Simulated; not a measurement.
# C6H10: one molecule under many settings

Aim: run C6H10 under a spread of inputs, and see what each costs and gives.

Method: the settings change from run to run; program: unnamed code, Gaussian basis.

**1. The relaxed structure**

An earlier PBE0-D4 in a triple-zeta def2 set relaxation fixed the geometry.

SMILES `CC1C=CCC1`, 16 atoms, charge 0, spin multiplicity 1.

Atoms are counted from 1 here; the program's logs count them from 0.

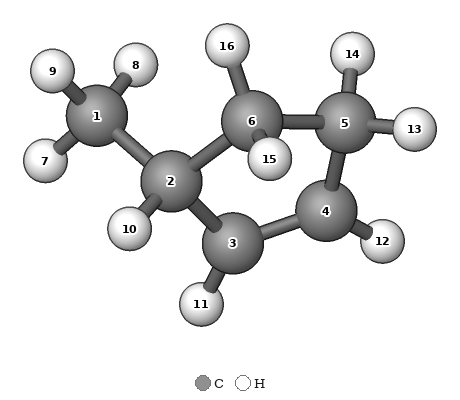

The geometry (carbon grey, hydrogen white); atoms are numbered from 1 in the order of the file.

**2. rPW86-PBE/aug-cc-pVTZ**

This run has atoms shaken by 0.03 Å, D3(BJ) with three-body dispersion.

The input, in.yaml:

```yaml
crystal:
  periodic: [false, false, false]
  atoms:
    - {symbol: C, position_ang: [-0.619476, -0.406312, 1.754399]}
    - {symbol: C, position_ang: [0.376163, 0.256488, 0.798437]}
    - {symbol: C, position_ang: [1.161230, -0.793439, -0.115306]}
    - {symbol: C, position_ang: [0.718140, -0.764840, -1.336123]}
    - {symbol: C, position_ang: [-0.341476, 0.343286, -1.541205]}
    - {symbol: C, position_ang: [-0.279368, 1.083492, -0.301815]}
    - {symbol: H, position_ang: [-0.035781, -1.116365, 2.434581]}
    - {symbol: H, position_ang: [-1.343387, -1.070399, 1.080617]}
    - {symbol: H, position_ang: [-1.107514, 0.263025, 2.283584]}
    - {symbol: H, position_ang: [1.088269, 0.799499, 1.378716]}
    - {symbol: H, position_ang: [1.829769, -1.520851, 0.334313]}
    - {symbol: H, position_ang: [1.008412, -1.363108, -2.151328]}
    - {symbol: H, position_ang: [-0.113421, 0.956030, -2.473765]}
    - {symbol: H, position_ang: [-1.309464, -0.127171, -1.734987]}
    - {symbol: H, position_ang: [0.300542, 1.969150, -0.430931]}
    - {symbol: H, position_ang: [-1.271574, 1.460400, 0.039235]}
basis:
  gaussian: {orbitals: aug-cc-pVTZ}
hamiltonian: {xc: {name: rPW86-PBE}, dispersion: d3bjatm}
```

The run is started by

```console
$ dft run in.yaml --threads 2 --pin off --events-out ev --progress --plain --max-ram 22528MiB --backend cuda --devices 0, --max-vram 18GiB
```

The log of the run:

```text
Functional definition: rPW86-PBE
  name "rPW86-PBE"
  cite "Murray, Lee & Langreth, J. Chem. Theory Comput. 5, 2754 (2009) doi:10.1021/ct900365q"
  cite "Perdew, Burke & Ernzerhof, Phys. Rev. Lett. 77, 3865 (1996) doi:10.1103/PhysRevLett.77.3865"
  parent pbe
  exchange = rpw86_x
  correlation = pbe_c
1822 factors; their error is unknown
mean field evaluation 1: about -6374.9277 eV, gradient 1.0e2 eV
mean field evaluation 2: about -6231.3594 eV, gradient 2.5e2 eV
mean field evaluation 4: about -6399.5177 eV, gradient 2.7e1 eV
mean field evaluation 8: about -6401.1847 eV, gradient 4.0e-1 eV
mean field evaluation 16: about -6401.1393 eV, gradient 1.4e-3 eV
mean field -6401.13933069 eV, -235.2375315547 hartree, gradient 6.2e-5 eV, S^2 0.000000; 0 other end points of the search recorded, 0 dependent functions left out
reference -6401.13951205 eV, -235.2375382196 hartree; 23, 23 occupied and 483, 483 virtual orbitals, 1822 factors
Total energy: -6401.51736079 eV, -235.2514239047 hartree
```

It took 6 s on 1 × H100 (card shared with other runs) with 2 threads of AMD EPYC 7R13, shared host; peak host memory 1.1 GiB.

**3. CCSD(T)/6-31++G****

Set apart from the defaults: coordinates scaled by 0.96, a grid of angular degree 11, 2 DIIS vectors.

The input, in.yaml:

```yaml
crystal:
  periodic: [false, false, false]
  atoms:
    - {symbol: C, position_ang: [-0.566352, -0.453261, 1.637275]}
    - {symbol: C, position_ang: [0.378610, 0.218020, 0.740838]}
    - {symbol: C, position_ang: [1.076607, -0.730962, -0.095100]}
    - {symbol: C, position_ang: [0.676745, -0.696310, -1.304773]}
    - {symbol: C, position_ang: [-0.338808, 0.304994, -1.506610]}
    - {symbol: C, position_ang: [-0.279126, 1.090393, -0.258308]}
    - {symbol: H, position_ang: [-0.075872, -1.133866, 2.267725]}
    - {symbol: H, position_ang: [-1.282347, -0.988440, 1.086693]}
    - {symbol: H, position_ang: [-1.069820, 0.241172, 2.242049]}
    - {symbol: H, position_ang: [1.051395, 0.771915, 1.330044]}
    - {symbol: H, position_ang: [1.777976, -1.401151, 0.283323]}
    - {symbol: H, position_ang: [1.005129, -1.332170, -2.060531]}
    - {symbol: H, position_ang: [-0.166579, 0.895462, -2.357589]}
    - {symbol: H, position_ang: [-1.278682, -0.148593, -1.650241]}
    - {symbol: H, position_ang: [0.312323, 1.942045, -0.417050]}
    - {symbol: H, position_ang: [-1.221209, 1.420771, 0.062255]}
basis:
  gaussian: {orbitals: "6-31++G**", final_grid: {core_spheres: 5, valence_spheres: 4, degree: 11}}
hamiltonian: {xc: {name: HF}}
correlation: {method: ccsd_t, diis_vectors: 2}
```

Launched as before.

The log of the run, cut to the lines that bear on the results:

```text
Functional definition: HF
  name "HF"
  cite "Fock, Z. Phys. 61, 126 (1930) doi:10.1007/BF01340294"
  parent pbe
[...]
1577 factors; integrals over basis functions are off by at most 1.1e-3 eV
[...]
mean field -6340.33792710 eV, -233.0031211854 hartree, gradient 6.5e-6 eV, S^2 0.000000; 0 other end points of the search recorded, 0 dependent functions left out
6 core orbitals not correlated: weight in the atoms' cores, before any rotation towards them, 1.000 or more for the frozen orbitals, at most 0.000 for the correlated occupied ones
reference -6340.33792710 eV, -233.0031211854 hartree; 17, 17 occupied and 151, 151 virtual orbitals, 1577 factors
second order -22.92587429 eV of doubles, -0.00000000 eV of singles
cycle   1  -23.88810544 eV  change   -9.6e-1 eV  update   9.2e-2
[...]
cycle  11  -24.55273037 eV  change    1.2e-5 eV  update   4.9e-6
perturbative correction -0.82908238 eV, -0.0304682156 hartree
Total energy: -6365.71973984 eV, -233.9358855994 hartree
```

Wall time 5.5 s (1 × H100 (card shared with other runs) with 2 threads of AMD EPYC 7R13, shared host); peak host memory 0.82 GiB.

T1 0.008.

**4. r2SCAN0/def2-TZVP**

This run has unrestricted orbitals, density fitting with def2-universal-jkfit, high accuracy.

The input, in.yaml:

```yaml
crystal:
  periodic: [false, false, false]
  atoms:
    - {symbol: C, position_ang: [-0.589950, -0.472147, 1.705495]}
    - {symbol: C, position_ang: [0.394386, 0.227104, 0.771706]}
    - {symbol: C, position_ang: [1.121465, -0.761418, -0.099062]}
    - {symbol: C, position_ang: [0.704943, -0.725323, -1.359138]}
    - {symbol: C, position_ang: [-0.352925, 0.317702, -1.569386]}
    - {symbol: C, position_ang: [-0.290756, 1.135826, -0.269071]}
    - {symbol: H, position_ang: [-0.079034, -1.181110, 2.362214]}
    - {symbol: H, position_ang: [-1.335778, -1.029625, 1.131972]}
    - {symbol: H, position_ang: [-1.114396, 0.251221, 2.335468]}
    - {symbol: H, position_ang: [1.095203, 0.804078, 1.385462]}
    - {symbol: H, position_ang: [1.852058, -1.459532, 0.295128]}
    - {symbol: H, position_ang: [1.047010, -1.387678, -2.146386]}
    - {symbol: H, position_ang: [-0.173520, 0.932773, -2.455821]}
    - {symbol: H, position_ang: [-1.331961, -0.154784, -1.719001]}
    - {symbol: H, position_ang: [0.325336, 2.022964, -0.434427]}
    - {symbol: H, position_ang: [-1.272092, 1.479970, 0.064849]}
basis:
  gaussian: {orbitals: def2-TZVP, fitting: {mean_field: def2-universal-jkfit}}
magnetization: {spin_polarized: true, initial_magnetization: 0}
hamiltonian: {xc: {name: r2SCAN0}}
accuracy: high
```

The run is started by

```console
$ dft run in.yaml --threads 2 --pin off --events-out ev --progress --plain --max-ram 22528MiB --backend cpu
```

The log of the run, cut to the lines that bear on the results:

```text
Functional definition: r2SCAN0
  name "r2SCAN0"
  cite "Bursch, Neugebauer, Ehlert & Grimme, J. Chem. Phys. 156, 134105 (2022) doi:10.1063/5.0086040"
  cite "Furness, Kaplan, Ning, Perdew & Sun, J. Phys. Chem. Lett. 11, 8208 (2020) doi:10.1021/acs.jpclett.0c02405"
  cite "Furness, Kaplan, Ning, Perdew & Sun, J. Phys. Chem. Lett. 11, 9248 (2020) doi:10.1021/acs.jpclett.0c03077"
  parent r2scan
[...]
630 factors; integrals over basis functions are off by at most 3.3e-1 eV
[...]
mean field -6382.58881047 eV, -234.5558125107 hartree, gradient 1.6e-8 eV, S^2 0.000000; 0 other end points of the search recorded, 0 dependent functions left out
reference -6382.58881300 eV, -234.5558126038 hartree; 23, 23 occupied and 223, 223 virtual orbitals, 630 factors
Total energy: -6382.58881300 eV, -234.5558126038 hartree
```

Wall time 26 s (2 threads of AMD EPYC 7R13, shared host); peak memory 0.87 GiB.

⟨S²⟩ 0.000.

**5. wB97X/cc-pVTZ**

Set apart from the defaults: atoms shaken by 0.03 Å, finite nuclei.

The input, in.yaml:

```yaml
crystal:
  periodic: [false, false, false]
  atoms:
    - {symbol: C, position_ang: [-0.577018, -0.477089, 1.698848]}
    - {symbol: C, position_ang: [0.409125, 0.209014, 0.782293]}
    - {symbol: C, position_ang: [1.111695, -0.747398, -0.073844]}
    - {symbol: C, position_ang: [0.728757, -0.706559, -1.377307]}
    - {symbol: C, position_ang: [-0.346034, 0.357315, -1.539256]}
    - {symbol: C, position_ang: [-0.279607, 1.119396, -0.262012]}
    - {symbol: H, position_ang: [-0.143343, -1.185901, 2.385431]}
    - {symbol: H, position_ang: [-1.378048, -1.007703, 1.140544]}
    - {symbol: H, position_ang: [-1.116517, 0.253110, 2.325192]}
    - {symbol: H, position_ang: [1.081002, 0.762786, 1.407182]}
    - {symbol: H, position_ang: [1.868317, -1.461270, 0.282977]}
    - {symbol: H, position_ang: [1.033104, -1.390320, -2.111532]}
    - {symbol: H, position_ang: [-0.127476, 0.908592, -2.446669]}
    - {symbol: H, position_ang: [-1.299849, -0.139694, -1.743704]}
    - {symbol: H, position_ang: [0.294883, 2.038836, -0.420608]}
    - {symbol: H, position_ang: [-1.275605, 1.431997, 0.083715]}
basis:
  gaussian: {orbitals: cc-pVTZ, nuclear_model: gaussian}
hamiltonian: {xc: {name: wB97X}}
```

The run is started by

```console
$ dft run in.yaml --threads 2 --pin off --events-out ev --progress --plain --max-ram 22528MiB --backend cuda --devices 0, --max-vram 18GiB
```

The log of the run, cut to the lines that bear on the results:

```text
Functional definition: wB97X
  name "wB97X"
  cite "Chai & Head-Gordon, J. Chem. Phys. 128, 084106 (2008) doi:10.1063/1.2834918"
  cite "Becke, J. Chem. Phys. 107, 8554 (1997) doi:10.1063/1.475007"
[...]
  # The coefficients of nought are those of the uniform gas.
[...]
      + exact_x_lr(omega)
[...]
      + integral(e_c_pw_opposite_spin*poly(b97_u_opposite, 1, cos1, cos2, cos3, cos4))
1584 factors; their error is unknown
443 factors; integrals over basis functions are off by at most 8.0e-6 eV
[...]
mean field -6385.12067344 eV, -234.6488567587 hartree, gradient 2.7e-5 eV, S^2 0.000000; 0 other end points of the search recorded, 0 dependent functions left out
reference -6385.12063735 eV, -234.6488554326 hartree; 23, 23 occupied and 297, 297 virtual orbitals, 1584 factors
Total energy: -6385.12063735 eV, -234.6488554326 hartree
```

Wall time 5.5 s (1 × H100 (card shared with other runs) with 2 threads of AMD EPYC 7R13, shared host); peak host memory 0.93 GiB.

**6. B97M-V/cc-pVDZ**

The input, in.yaml:

```yaml
crystal:
  periodic: [false, false, false]
  atoms:
    - {symbol: C, position_ang: [-0.589950, -0.472147, 1.705495]}
    - {symbol: C, position_ang: [0.394386, 0.227104, 0.771706]}
    - {symbol: C, position_ang: [1.121465, -0.761418, -0.099062]}
    - {symbol: C, position_ang: [0.704943, -0.725323, -1.359138]}
    - {symbol: C, position_ang: [-0.352925, 0.317702, -1.569386]}
    - {symbol: C, position_ang: [-0.290756, 1.135826, -0.269071]}
    - {symbol: H, position_ang: [-0.079034, -1.181110, 2.362214]}
    - {symbol: H, position_ang: [-1.335778, -1.029625, 1.131972]}
    - {symbol: H, position_ang: [-1.114396, 0.251221, 2.335468]}
    - {symbol: H, position_ang: [1.095203, 0.804078, 1.385462]}
    - {symbol: H, position_ang: [1.852058, -1.459532, 0.295128]}
    - {symbol: H, position_ang: [1.047010, -1.387678, -2.146386]}
    - {symbol: H, position_ang: [-0.173520, 0.932773, -2.455821]}
    - {symbol: H, position_ang: [-1.331961, -0.154784, -1.719001]}
    - {symbol: H, position_ang: [0.325336, 2.022964, -0.434427]}
    - {symbol: H, position_ang: [-1.272092, 1.479970, 0.064849]}
basis:
  gaussian: {orbitals: cc-pVDZ}
hamiltonian: {xc: {name: B97M-V}}
```

The run is started by

```console
$ dft run in.yaml --threads 2 --pin off --events-out ev --progress --plain --max-ram 22528MiB --backend cpu
```

The log of the run, cut to the lines that bear on the results:

```text
Functional definition: B97M-V
  name "B97M-V"
  cite "Mardirossian & Head-Gordon, J. Chem. Phys. 142, 074111 (2015) doi:10.1063/1.4907719"
  cite "Becke, J. Chem. Phys. 107, 8554 (1997) doi:10.1063/1.475007"
  cite "Vydrov & Van Voorhis, J. Chem. Phys. 133, 244103 (2010) doi:10.1063/1.3521275"
  # Of w^i u^j: cxij and so on, Table III.
[...]
  gx(w, u) = cx00 + cx01*u + cx02*u^2 + (cx10 + cx11*u)*w
  gss(w, u) = css00 + css02*u^2 + css10*w + (css32*w^3 + css42*w^4)*u^2
  gos(w, u) = cos00 + cos01*u + cos03*u^3 + cos10*w + cos32*w^3*u^2
[...]
      + integral(e_c_pw_mod_opposite_spin*gos(b97_w_opposite, b97_u_opposite)) + vv10(b, c)
1660 factors; their error is unknown
[...]
mean field -6385.55685533 eV, -234.6648861476 hartree, gradient 4.3e-5 eV, S^2 0.000000; 0 other end points of the search recorded, 0 dependent functions left out
reference -6385.55691087 eV, -234.6648881886 hartree; 23, 23 occupied and 111, 111 virtual orbitals, 1660 factors
Total energy: -6385.55691087 eV, -234.6648881886 hartree
```

Wall time 6.5 s (2 threads of AMD EPYC 7R13, shared host); peak memory 0.32 GiB.

[end of part 1 of 2]
